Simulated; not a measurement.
# Density of states of RbBr

RbBr (space group Fm3̄m, No. 225); a = 6.854 Å. An r²SCAN calculation by the program (a plane-wave cutoff of 500 eV and 8 × 8 × 8 k-points); the density of states was taken on 12 × 12 × 12 k-points. Zero is the top of the valence band. Much of the empty weight without a curve is what the projection leaves unassigned; part of that should be Rb 4d, which it lacks.

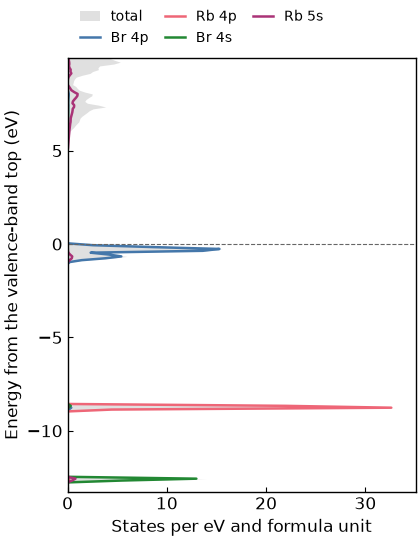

At the top of the valence band, within 1 eV of its edge, the states are almost purely Br 4p (96 %). The gap is 5.0 eV wide. The tallest filled peak in the plot stands near −8.8 eV and is almost purely Rb 4p (98 %). Three groups of filled states stand apart in the plot, at least 3.7 eV from each other: 6 electrons per formula unit between −1.0 and 0.0 eV (Br 4p leads), 6 electrons per formula unit between −8.9 and −8.7 eV (Rb 4p leads) and 2 electrons per formula unit between −12.7 and −12.6 eV (Br 4s leads).

r²SCAN as a rule gives too small a gap.

Cost of the run (SCF, bands and DOS, r2SCAN, RbBr, 2 atoms, k-mesh 8×8×8, cutoff 500 eV, dense mesh 12×12×12): 9.9 s of wall time on 2 threads of Arm Neoverse V1, shared host.
